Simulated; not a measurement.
# How well the gap of GeSe (Pnma) can be computed

The study climbs from cheap functionals to G0W0 on GeSe (Pnma) and then asks what each convergence step is worth.

Method: density functionals, hybrids, G0W0, plane waves, PAW.

The database entry behind the starting cell differs from later determinations by our own check (about 0.3 % short), so it need not match the best structure at ambient conditions.

### 1. The structure

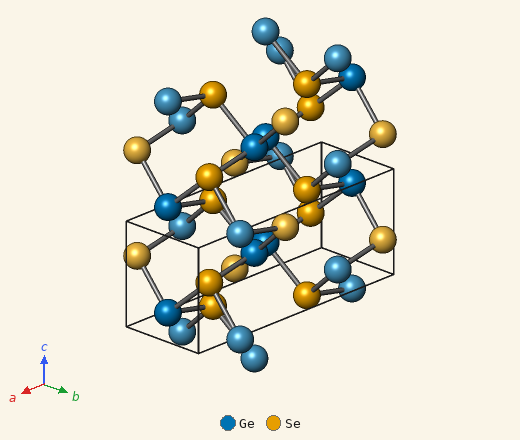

The starting structure, seen from a free direction (germanium blue, selenium orange). 1×1×2 cells are drawn. Some periodic images of atoms are drawn too.

Structure file:

```cif
data_structure
_symmetry_space_group_name_H-M 'P 1'
_symmetry_Int_Tables_number 1
_cell_length_a 10.7900
_cell_length_b 3.8200
_cell_length_c 4.3800
_cell_angle_alpha 90.000
_cell_angle_beta 90.000
_cell_angle_gamma 90.000
_cell_volume 180.53
loop_
_atom_site_label
_atom_site_type_symbol
_atom_site_fract_x
_atom_site_fract_y
_atom_site_fract_z
_atom_site_occupancy
Ge1 Ge 0.12100 0.75000 0.89400 1
Ge2 Ge 0.62100 0.75000 0.60600 1
Ge3 Ge 0.37900 0.25000 0.39400 1
Ge4 Ge 0.87900 0.25000 0.10600 1
Se5 Se 0.85200 0.75000 0.49700 1
Se6 Se 0.35200 0.75000 0.00300 1
Se7 Se 0.64800 0.25000 0.99700 1
Se8 Se 0.14800 0.25000 0.50300 1
```

The cell and positions come from the Crystallography Open Database and are kept as given unless a step says otherwise. The default PAW set here is soft_2. Its files were made with PBE.

### 2. PBE bands

The cheap functional maps the bands first; the places of the edges decide which points the dearer methods must see.

This step: DFT, PBE, plane waves, PAW.

input.yaml

```yaml
crystal:
  lattice:
    - [10.79, 0.0, 0.0]
    - [0.0, 3.82, 0.0]
    - [0.0, 0.0, 4.38]
  atoms:
    - { symbol: Ge, position: [0.121, 0.75, 0.894] }
    - { symbol: Ge, position: [0.621, 0.75, 0.606] }
    - { symbol: Ge, position: [0.379, 0.25, 0.394] }
    - { symbol: Ge, position: [0.879, 0.25, 0.106] }
    - { symbol: Se, position: [0.852, 0.75, 0.497] }
    - { symbol: Se, position: [0.352, 0.75, 0.003] }
    - { symbol: Se, position: [0.648, 0.25, 0.997] }
    - { symbol: Se, position: [0.148, 0.25, 0.503] }
kpoints:
  mp_grid: { grid: [2, 6, 6] }
  band_path:
    path:
      - [[0.0, 0.0, 0.0], [0.5, 0.0, 0.0], [0.5, 0.5, 0.0], [0.0, 0.5, 0.0], [0.0, 0.0, 0.0], [0.0, 0.0, 0.5], [0.5, 0.0, 0.5], [0.5, 0.5, 0.5], [0.0, 0.5, 0.5], [0.0, 0.0, 0.5]]
      - [[0.5, 0.0, 0.0], [0.5, 0.0, 0.5]]
      - [[0.0, 0.5, 0.0], [0.0, 0.5, 0.5]]
      - [[0.5, 0.5, 0.0], [0.5, 0.5, 0.5]]
    npoints: 10
hamiltonian:
  xc: pbe
scf:
  occupations: { method: fermi_dirac, width: 0.02 }
  n_extra_bands: 6
output:
  eigenvalues: true
  write_density: true
  write_potential: true
  elf: true
  volumetric_format: npy
```

Started as:

```bash
> dft run input.yaml --threads 3 --pin off --max-ram 92160MiB --backend cuda --events-out ev --progress --plain --runs-dir out --devices 1 --max-vram 13GiB  # rebuilt from the run's record
```

Numbers of over 12 decimals in the logs are rounded to 6 here.

The log of the run:

```text
scf.n_extra_bands = 6 over 60 filled bands (N_el = 120.0): the run solves 66 bands
GPUs: using 1 of 1 available (devices: 1).
Engine: dft, x86_64-unknown-linux-gnu
Pseudopotentials: kind: paw
Pseudopotential: Ge, paw, valence charge 14, recommended cutoff 420 eV (normal), Ge.paw
Pseudopotential: Se, paw, valence charge 16, recommended cutoff 420 eV (normal), Se.paw
Functional definition: PBE
  parameter kappa = 0.804
  parameter beta = 0.066725
  exchange = pbe_x(kappa = kappa, mu = beta*pi^2/3)
  correlation = pbe_c(beta = beta)
device memory: the entry about to start is reckoned to put 4.2 GiB on a device that reports 62.2 GiB free (of which the cap on the GPU budget leaves the run 13.0 GiB)
GPU FFT provider: cuFFT
GPU libraries: cuBLAS 13.8.2, cuFFT 12.4.0, cuSOLVER 12.3.4
Crystal: 8 atoms, lattice volume = 180.534 Å³
Basis set: ecut = 420 eV, 3547 PW (Γ)
Bands: 66, of which v1, the nominal top of the filled ones, is band 60 counted from 1 (59 counted from 0)
Symmetry: 8 space group operations
Space group: Pnma (ITA 62), of the structure as read, at distance tolerance 5.7e-5 Å
k-points: 32 of 72
Non-local potential: Ge, projectors of the file, l = 0: 2, l = 1: 2, l = 2: 3, l = 3: 1
Non-local potential: Se, projectors of the file, l = 0: 2, l = 1: 2, l = 2: 3, l = 3: 1
PAW form: soft (Blöchl's): semilocal exchange-correlation on the pseudo side does not see the compensation charge
PAW one-centre angular grid: Ge, 590 points (default); XC on 64 Gauss nodes
PAW one-centre angular grid: Se, 590 points (default); XC on 64 Gauss nodes
Initial density: superposition of atomic densities (neutral atoms: chi_scale 0, normalization atom), corrected by the library's trained network
Initial wavefunctions: pseudopotential atomic-orbital guess
GPU buffer pool allocated for 60750 grid points (all kernels)
GPU transforms: local potential and band sums: pruned to the plane-wave sphere, on 75×25×30
Functional: x = pbe(κ = 0.804, μ = 0.219515), c = pbe(β = 0.066725)
SCF iter   1: F=—  HF=-39057.913033 eV  |F-HF|=—  |Δ(HF+E_count)|=         —  Δρ=1.33e-3  dr2=3.76e-3  ethr=1.77e-3  ⟨swp⟩=6.1  Hψ=7519  notcnv=0
preconditioner: auto → Resta (q_TF=auto, 2.549 Å⁻¹)  ε∞=3.0  [insulator: Δε(μ)=0.636 eV  Ē_g=17.654 eV  σ=0.020 eV  W_gap=1.00  n_scr=56 (ndim 8)  ℏωp=24.7 eV  f_vac=0.000  D(μ)=0.00/eV (n_scr^D=0)  ε∞_Penn≈3.0]
SCF iter   2: F=—  HF=-39057.911736 eV  |F-HF|=—  |Δ(HF+E_count)|=   1.30e-3  Δρ=7.10e-4  dr2=8.69e-4  ethr=3.13e-6  ⟨swp⟩=2.0  Hψ=4564  notcnv=0  defer=39
SCF iter   3: F=—  HF=-39057.912285 eV  |F-HF|=—  |Δ(HF+E_count)|=   5.49e-4  Δρ=2.05e-4  dr2=7.34e-5  ethr=7.24e-7  ⟨swp⟩=2.0  Hψ=3981  notcnv=0  defer=41
SCF iter   4: F=—  HF=-39057.912394 eV  |F-HF|=—  |Δ(HF+E_count)|=   1.09e-4  Δρ=8.59e-5  dr2=1.27e-5  ethr=6.12e-8  ⟨swp⟩=2.0  Hψ=3975  notcnv=0  defer=41
SCF iter   5: F=—  HF=-39057.912404 eV  |F-HF|=—  |Δ(HF+E_count)|=   9.81e-6  Δρ=2.11e-5  dr2=8.93e-7  ethr=1.06e-8  ⟨swp⟩=2.0  Hψ=2735  notcnv=0  defer=41
SCF iter   6: F=—  HF=-39057.912405 eV  |F-HF|=—  |Δ(HF+E_count)|=   6.54e-7  Δρ=9.24e-6  dr2=1.18e-7  ethr=7.45e-10  ⟨swp⟩=2.0  Hψ=3933  notcnv=0  defer=41
SCF iter   7: F=-39057.912405 eV  HF=-39057.912405 eV  |F-HF|=1.07e-8  |Δ(HF+E_count)|=   9.19e-8  Δρ=3.28e-6  dr2=1.35e-8  ethr=8.33e-11  ⟨swp⟩=6.2  Hψ=5883  notcnv=0
SCF 1 converged in 7 iterations: F = -39057.912405 eV  dr2 = 1.35e-8
[...]
device memory: the entry about to start is reckoned to put 3.6 GiB on a device that reports 61.7 GiB free (of which the cap on the GPU budget leaves the run 13.0 GiB)
NSCF: frozen V_eff on 124 k-points
SCF converged after 7 iterations
Free energy (F): -39057.912405 eV
Harris-Foulkes:  -39057.912405 eV  (|F-HF|=1.07e-8)
Internal energy: -39057.912405 eV  (E = F + TS)
E sigma→0 (E₀):  -39057.912405 eV
Fermi energy:    9.219342 eV
--- Per-component energies (eV) ---
  E_band       = -2050.704404
  E_kinetic    = 914.136867
  E_local      = -18633.641081  (includes V_loc(G=0)·N_el)
  E_nonlocal   = -725.160863
  E_hartree    = 8692.676014
  E_xc         = -719.385561
  E_vxc        = -650.638902  (∫ρ·V_xc dr)
  E_paw        = -15705.626280  (= ΣΔE_a)
  E_vpaw       = -340.756987  (= ΣTr[D̂ρ^β])
  E_aug_tail   = -0.001201  (compensation charges beyond the density's cutoff)
  E_ewald      = -12880.910302
  E_smearing   = -0.000000  (= −TS)
  E_closure    = -0.000000  (closes the sum)
  Σ components = -39057.912405   (vs F -39057.912405, Δ=0.00e0)
--- Band table (eV; the first three rows and the last of 32) ---
  k-point 0: bands = [... 56 lower, 7.5562, 7.7846, 8.0652, 8.7974, 9.5305, 11.5433, 11.6339, 11.6556, ... 2 higher]
  k-point 1: bands = [... 56 lower, 7.5495, 7.5908, 8.2485, 8.7089, 9.6775, 10.9821, 11.5239, 11.6550, ... 2 higher]
  k-point 2: bands = [... 56 lower, 7.4027, 8.3459, 8.3940, 8.8943, 9.9987, 10.3011, 10.4964, 10.9717, ... 2 higher]
  k-point 31: bands = [... 56 lower, 7.3891, 7.3891, 7.3891, 7.3891, 11.4494, 11.4494, 11.4494, 11.4494, ... 2 higher]
```

The job ended after 4.3 s (1 × NVIDIA H100 80GB HBM3 (shared by 6 runs) with 3 threads of AMD EPYC 7R13 (Zen 3), shared host; peak memory 1.1 GiB; 6.9 s of CPU time).

Reading the cycles: dr2 is the Hartree energy of the density residual (eV), the measure of convergence; HF is the Harris–Foulkes estimate of the energy, which meets the free energy F at convergence.

This step gave:

```
filled bands         : 60
gap                  : 0.6361 eV
valence top at       : k = (0.000, 0.000, 0.333)
conduction bottom at : Γ
least direct gap     : 0.7331 eV
```

The gap is indirect, with the least direct gap 0.10 eV higher.

Electronic bands along the path, in eV, zero at the top of the highest nominally filled band:

```csv
point,band 57,band 58,band 59,band 60,band 61,band 62,band 63,band 64
Γ,-1.34,-1.11,-0.83,-0.10,0.64,2.65,2.74,2.76
X,-1.65,-1.65,-0.41,-0.41,2.35,2.35,2.51,2.51
S,-1.62,-1.62,-1.62,-1.62,1.48,1.48,1.48,1.48
Y,-1.49,-1.49,-1.23,-1.23,1.14,1.14,1.22,1.22
Γ,-1.34,-1.11,-0.83,-0.10,0.64,2.65,2.74,2.76
Z,-1.01,-1.01,-0.40,-0.40,1.34,1.34,2.09,2.09
U,-0.65,-0.65,-0.49,-0.49,1.39,1.39,2.06,2.06
R,-1.51,-1.51,-1.51,-1.51,2.56,2.56,2.56,2.56
T,-2.28,-2.28,-1.57,-1.57,2.96,2.96,3.27,3.27
Z,-1.01,-1.01,-0.40,-0.40,1.34,1.34,2.09,2.09
jump to X,-1.65,-1.65,-0.41,-0.41,2.35,2.35,2.51,2.51
U,-0.65,-0.65,-0.49,-0.49,1.39,1.39,2.06,2.06
jump to Y,-1.49,-1.49,-1.23,-1.23,1.14,1.14,1.22,1.22
T,-2.28,-2.28,-1.57,-1.57,2.96,2.96,3.27,3.27
jump to S,-1.62,-1.62,-1.62,-1.62,1.48,1.48,1.48,1.48
R,-1.51,-1.51,-1.51,-1.51,2.56,2.56,2.56,2.56
```

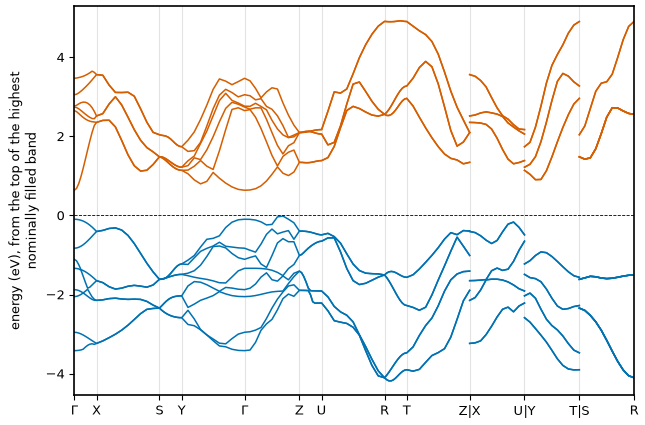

Electronic bands along the path; lines of filled and empty bands in two colours.

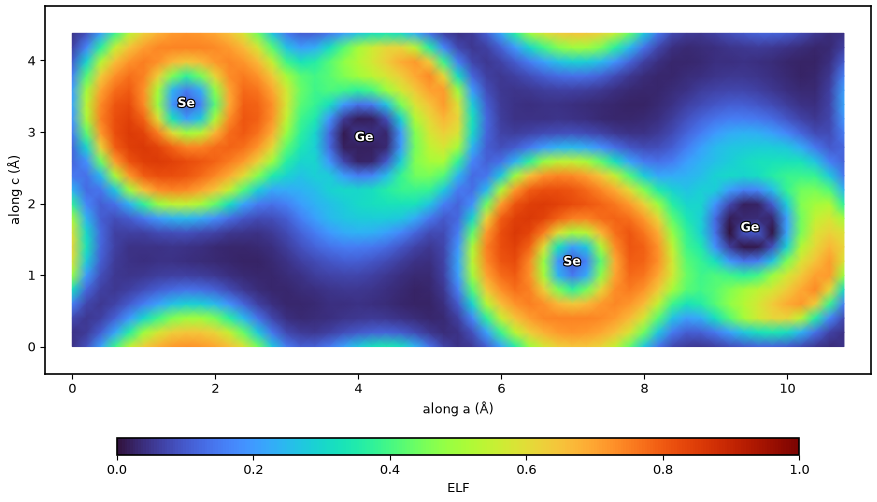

ELF in the ac plane at fractional y = 0.250, with atoms of Ge and Se within 0.2 Å of it. It is the smooth field of the valence electrons, not physical close to the nuclei. The map starts off the cell's origin, so that atoms lie inside it.

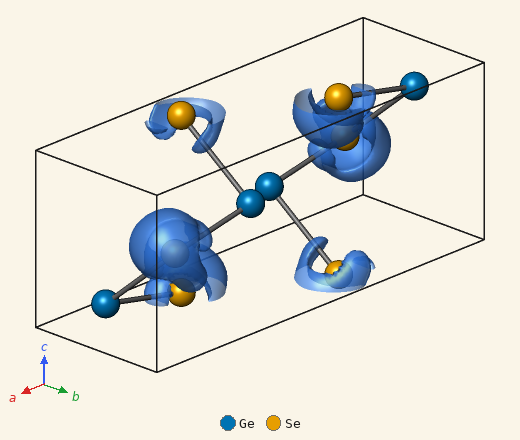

Surface of ELF = 0.78.

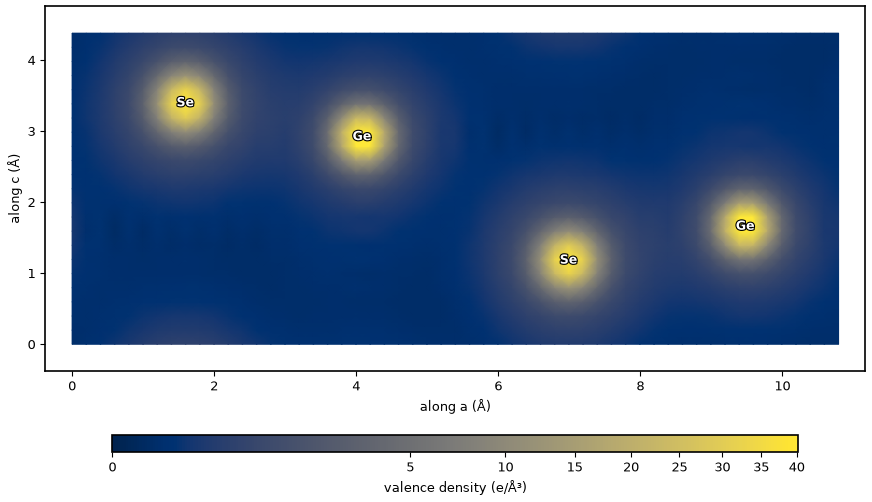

Valence density in the ac plane at fractional y = 0.250, with atoms of Ge and Se within 0.2 Å of it. It is the smooth field of the valence electrons, not physical close to the nuclei. The map starts off the cell's origin, so that atoms lie inside it. The colour scale is stretched toward low values.

### 3. LDA

Another semilocal functional, at almost no cost, to see the spread among them.

This step: DFT, LDA, plane waves, PAW.

input.yaml

```yaml
crystal:
  lattice:
    - [10.79, 0.0, 0.0]
    - [0.0, 3.82, 0.0]
    - [0.0, 0.0, 4.38]
  atoms:
    - { symbol: Ge, position: [0.121, 0.75, 0.894] }
    - { symbol: Ge, position: [0.621, 0.75, 0.606] }
    - { symbol: Ge, position: [0.379, 0.25, 0.394] }
    - { symbol: Ge, position: [0.879, 0.25, 0.106] }
    - { symbol: Se, position: [0.852, 0.75, 0.497] }
    - { symbol: Se, position: [0.352, 0.75, 0.003] }
    - { symbol: Se, position: [0.648, 0.25, 0.997] }
    - { symbol: Se, position: [0.148, 0.25, 0.503] }
kpoints:
  mp_grid: { grid: [2, 6, 6] }
  band_path:
    path:
      - [0.0, 0.0, 0.0]
      - [0.5, 0.0, 0.0]
      - [0.5, 0.5, 0.0]
      - [0.0, 0.5, 0.0]
      - [0.0, 0.0, 0.5]
      - [0.5, 0.0, 0.5]
      - [0.5, 0.5, 0.5]
      - [0.0, 0.5, 0.5]
      - [0.0, 0.0, 0.3333333333]
    npoints: 1
hamiltonian:
  xc: lda
scf:
  occupations: { method: fixed }
  n_extra_bands: 6
output:
  eigenvalues: true
```

The log of the run:

```text
[...]
GPUs: using 1 of 1 available (devices: 1).
[...]
GPU FFT provider: cuFFT
GPU libraries: cuBLAS 13.8.2, cuFFT 12.4.0, cuSOLVER 12.3.4
Crystal: 8 atoms, lattice volume = 180.534 Å³
Basis set: ecut = 420 eV, 3547 PW (Γ)
Bands: 66, of which v1, the nominal top of the filled ones, is band 60 counted from 1 (59 counted from 0)
Symmetry: 8 space group operations
[...]
k-points: 32 of 72
[...]
--- Band table (eV; the first three rows and the last of 32) ---
  k-point 0: bands = [... 56 lower, 7.2646, 7.4542, 7.7458, 8.4659, 9.1473, 11.1818, 11.2526, 11.2597, ... 2 higher]
  k-point 1: bands = [... 56 lower, 7.2595, 7.2699, 7.9072, 8.3826, 9.2890, 10.5865, 11.1510, 11.2744, ... 2 higher]
  k-point 2: bands = [... 56 lower, 7.1143, 8.0141, 8.0469, 8.5683, 9.5854, 9.9109, 10.1071, 10.6108, ... 2 higher]
  k-point 31: bands = [... 56 lower, 7.0736, 7.0736, 7.0736, 7.0736, 11.0714, 11.0714, 11.0714, 11.0714, ... 2 higher]
[key lines of the parts left out:]
SCF converged after 7 iterations
Free energy (F): -38397.595358 eV
Fermi energy:    8.568299 eV
```

Run time: 9.2 s. Hardware: 1 × NVIDIA H100 80GB HBM3 (shared by 6 runs) with 3 threads; peak memory 0.95 GiB.

This step gave:

* gap: 0.5790 eV
* valence top at: k = (0.000, 0.000, 0.333)
* conduction bottom at: Γ
* least direct gap: 0.6814 eV

The gap stands −0.06 eV against PBE.

### 4. PBEsol

This step: DFT, PBEsol, plane waves, PAW.

input.yaml, as its differences from that of step 3:

```diff
@@ -29,3 +29,3 @@
 hamiltonian:
-  xc: lda
+  xc: pbesol
 scf:
```

The log of the run:

```text
[...]
GPUs: using 1 of 1 available (devices: 1).
[...]
GPU FFT provider: cuFFT
GPU libraries: cuBLAS 13.8.2, cuFFT 12.4.0, cuSOLVER 12.3.4
Crystal: 8 atoms, lattice volume = 180.534 Å³
Basis set: ecut = 420 eV, 3547 PW (Γ)
Bands: 66, of which v1, the nominal top of the filled ones, is band 60 counted from 1 (59 counted from 0)
Symmetry: 8 space group operations
[...]
k-points: 32 of 72
[...]
--- Band table (eV; the first three rows and the last of 32) ---
  k-point 0: bands = [... 56 lower, 7.4341, 7.6482, 7.9283, 8.6659, 9.3454, 11.3418, 11.4226, 11.4746, ... 2 higher]
  k-point 1: bands = [... 56 lower, 7.4276, 7.4503, 8.1135, 8.5800, 9.4888, 10.7972, 11.3511, 11.4552, ... 2 higher]
  k-point 2: bands = [... 56 lower, 7.2793, 8.2133, 8.2556, 8.7672, 9.8007, 10.1150, 10.3126, 10.8093, ... 2 higher]
  k-point 31: bands = [... 56 lower, 7.2566, 7.2566, 7.2566, 7.2566, 11.2574, 11.2574, 11.2574, 11.2574, ... 2 higher]
[key lines of the parts left out:]
SCF converged after 7 iterations
Free energy (F): -38712.619571 eV
Fermi energy:    8.767168 eV
```

Run time: 9.7 s. Hardware: 1 × NVIDIA H100 80GB HBM3 (shared by 6 runs) with 3 threads; peak memory 0.94 GiB.

Numbers from this step:

| Quantity | Value |
| --- | --- |
| gap | 0.5782 eV |
| valence top at | k = (0.000, 0.000, 0.333) |
| conduction bottom at | Γ |
| least direct gap | 0.6796 eV |

The gap stands −0.06 eV against PBE.

### 5. PBE+SOC

The many-body steps leave out spin-orbit coupling, so its effect is taken from a two-component run, with twice the bands.

This step: DFT, PBE with spin-orbit coupling, plane waves, PAW.

input.yaml, as its differences from that of step 4:

```diff
@@ -29,6 +29,9 @@
 hamiltonian:
-  xc: pbesol
+  xc: pbe
 scf:
-  occupations: { method: fixed }
-  n_extra_bands: 6
+  occupations: { method: fermi_dirac, width: 0.02 }
+  n_extra_bands: 12
+magnetization:
+  noncollinear: true
+  spin_orbit: true
 output:
```

The log of the run:

```text
[...]
GPUs: using 1 of 1 available (devices: 1).
[...]
non-collinear run that drives no moment, with spin-orbit: no starting moment large enough to seed its density (crystal.atoms[].spin), no starting occupations that ask for one, no magnetisation constraint and no magnetic field, so the semilocal B_xc is pinned to zero
[...]
GPU FFT provider: cuFFT
[...]
k-point 0: bands = [... 116 lower, 8.0827, 8.0827, 8.8149, 8.8149, 9.5259, 9.5259, 11.5344, 11.5344, ... 8 higher]
  k-point 1: bands = [... 116 lower, 8.2466, 8.2466, 8.7354, 8.7354, 9.6711, 9.6711, 10.9791, 10.9791, ... 8 higher]
  k-point 2: bands = [... 116 lower, 8.4143, 8.4143, 8.9133, 8.9133, 9.9874, 9.9874, 10.3070, 10.3070, ... 8 higher]
  k-point 31: bands = [... 116 lower, 7.4306, 7.4306, 7.4306, 7.4306, 11.4226, 11.4226, 11.4226, 11.4226, ... 8 higher]
[key lines of the parts left out:]
SCF converged after 9 iterations
Magnetization: |M| = 0.0000 μB,  M = (+0.0000, +0.0000, +0.0000) μB
Free energy (F): -39058.963579 eV
Fermi energy:    9.226532 eV
```

Elapsed: 12 s, on 1 × NVIDIA H100 80GB HBM3 (shared by 6 runs) with 3 threads; peak memory 1.2 GiB.

This step gave:

* gap: 0.6126 eV
* valence top at: k = (0.000, 0.000, 0.333)
* conduction bottom at: Γ
* least direct gap: 0.7109 eV

The gap stands −0.02 eV against PBE.

### 6. HSE06

The screened hybrid is the usual rung above semilocal functionals: a quarter of exact exchange, cut off beyond a few ångström.

This step: DFT, HSE06, plane waves, PAW.

input.yaml, as its differences from that of step 5:

```diff
@@ -15,3 +15,3 @@
 kpoints:
-  mp_grid: { grid: [2, 6, 6] }
+  mp_grid: { grid: [2, 4, 4] }
   band_path:
@@ -29,9 +29,6 @@
 hamiltonian:
-  xc: pbe
+  xc: hse06
 scf:
-  occupations: { method: fermi_dirac, width: 0.02 }
-  n_extra_bands: 12
-magnetization:
-  noncollinear: true
-  spin_orbit: true
+  occupations: { method: fixed }
+  n_extra_bands: 6
 output:
```

The log of the run:

```text
[...]
GPUs: using 1 of 1 available (devices: 1).
[...]
davidson cushion auto → on  (no smearing: the cushion is to keep the highest requested band from converging to the state above it; pin scf.eigensolver.cushion to override)
[...]
GPU FFT provider: cuFFT
GPU libraries: cuBLAS 13.8.2, cuFFT 12.4.0, cuSOLVER 12.3.4
Crystal: 8 atoms, lattice volume = 180.534 Å³
Basis set: ecut = 420 eV, 3547 PW (Γ)
[...]
Fermi energy:    8.459044 eV
[...]
--- Band table (eV; the first three rows and the last of 18) ---
  k-point 0: bands = [... 56 lower, 7.0263, 7.3243, 7.5991, 8.4590, 9.7028, 11.7912, 11.9261, 12.0390, ... 2 higher]
  k-point 1: bands = [... 56 lower, 6.9683, 7.4694, 8.1890, 8.3467, 10.1462, 10.6623, 11.2491, 11.6031, ... 2 higher]
  k-point 2: bands = [... 56 lower, 7.5773, 7.5773, 8.2246, 8.2246, 10.4321, 10.4321, 11.2496, 11.2496, ... 2 higher]
  k-point 17: bands = [... 56 lower, 6.8534, 6.8534, 6.8534, 6.8534, 11.7366, 11.7366, 11.7366, 11.7366, ... 2 higher]
[key lines of the parts left out:]
Free energy (F): -39066.972655 eV
```

It took 39 s on 1 × NVIDIA H100 80GB HBM3 (shared by 6 runs) with 3 threads; peak memory 1.6 GiB.

This step gave:

| Property | Result |
| --- | --- |
| gap | 1.128 eV |
| valence top at | k = (0.000, 0.000, 0.333) |
| conduction bottom at | Γ |
| least direct gap | 1.244 eV |

The gap stands +0.49 eV against PBE.

(Part 1 of 3 ends here.)

[Paths, hosts, dates, memory and timing lines, banners, echoed tables and standing remarks are left out of the program output.]

[Logs are printed without paths, hosts, clocks, repeated set-up lines and the standing remarks that a program may print on its own settings, such as how far it seeks lower states.]

[Runs of the session that timed out or met a known fault of the program may be left out.]

[Cells called generated may have been cut or substituted from an entry of the Crystallography Open Database or the Materials Project.]

[Hosts, paths, dates, database ids (printed as entryN), source tags and the programs' standing remarks are cut or masked in the printed files.]
